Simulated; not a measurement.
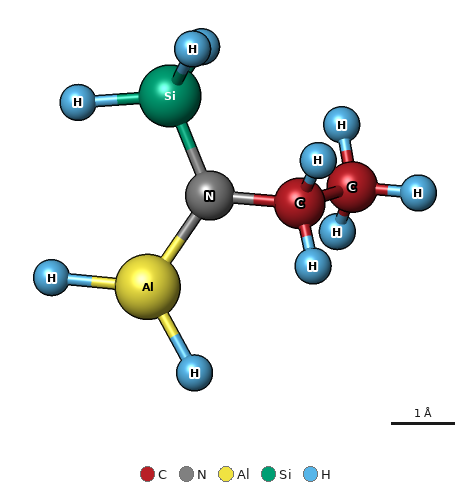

Fig. 1: The structure (ball-and-stick view, seen at a tilt). Sticks mark near contacts.

**C₂H₁₀AlNSi: single-point calculation**

C₂H₁₀AlNSi, SMILES CC[N]([AlH2])[SiH3], computed with RKS PBE-d3bj/def2-mTZVPP.

The geometry comes from this level: PBE0-D4/def2-TZVP.

**The input**
```yaml
crystal:
  periodic: [false, false, false]
  atoms:
    - {symbol: C, position_ang: [-0.928819, 1.044729, 1.316576]}
    - {symbol: C, position_ang: [-0.897378, 0.611277, -0.138189]}
    - {symbol: N, position_ang: [0.135694, -0.391913, -0.423640]}
    - {symbol: Al, position_ang: [-0.324054, -2.104246, -0.634503]}
    - {symbol: Si, position_ang: [1.758608, 0.182772, -0.588064]}
    - {symbol: H, position_ang: [-1.705226, 1.797043, 1.477912]}
    - {symbol: H, position_ang: [0.026907, 1.474149, 1.625793]}
    - {symbol: H, position_ang: [-1.138561, 0.192003, 1.967263]}
    - {symbol: H, position_ang: [-1.877792, 0.204929, -0.410353]}
    - {symbol: H, position_ang: [-0.746071, 1.490293, -0.778927]}
    - {symbol: H, position_ang: [0.802274, -3.177379, -0.912837]}
    - {symbol: H, position_ang: [-1.870996, -2.431160, -0.526635]}
    - {symbol: H, position_ang: [2.315839, 0.746439, 0.674895]}
    - {symbol: H, position_ang: [2.608383, -0.958920, -1.011530]}
    - {symbol: H, position_ang: [1.819391, 1.269287, -1.608264]}
basis:
  gaussian: {orbitals: def2-mTZVPP}
hamiltonian: {xc: {name: PBE}, dispersion: d3bj, pseudopotentials: {relativity: scalar}}
```

Launch command:
```bash
dft run in.yaml --threads 4 --pin off --events-out ev --progress --plain --max-ram 10444MiB
```

**What the program printed**
```
Functional definition: PBE
  name "PBE"
  cite "Perdew, Burke & Ernzerhof, Phys. Rev. Lett. 77, 3865 (1996) doi:10.1103/PhysRevLett.77.3865"
  parent pbe
  parameter kappa = 0.804
  parameter beta = 0.06672455060314922
  exchange = pbe_x(kappa = kappa, mu = beta*pi^2/3)
  correlation = pbe_c(beta = beta)
1577 factors; their error is unknown
mean field evaluation 1: about -18201.0576 eV, gradient 8.7e1 eV
mean field evaluation 2: about -18111.7416 eV, gradient 1.8e2 eV
mean field evaluation 4: about -18216.7239 eV, gradient 2.2e1 eV
mean field evaluation 8: about -18217.7512 eV, gradient 1.3e-1 eV
mean field evaluation 16: about -18217.7058 eV, gradient 2.1e-4 eV
mean field -18217.70576322 eV, -669.4883383937 hartree, gradient 6.9e-5 eV, S^2 0.000000; 0 other end points of the search recorded, 0 dependent functions left out
reference -18217.70581814 eV, -669.4883404120 hartree; 28, 28 occupied and 133, 133 virtual orbitals, 1577 factors
Total energy: -18218.06017082 eV, -669.5013626330 hartree
Relativity: scalar
```

**Summary**

| quantity | value |
| --- | --- |
| outcome | converged |
| total energy | −18218.0602 eV |
| mean-field energy | −18217.7058 eV |
| dispersion energy | −0.3544 eV |
| SCF solution under orbital rotations | stable |
| hardware | 4 threads of Arm Neoverse V1, 23 GiB of memory available, shared host |
| wall time | 1.6 s (CPU time 5.9 s) |
| peak memory | 0.67 GiB |
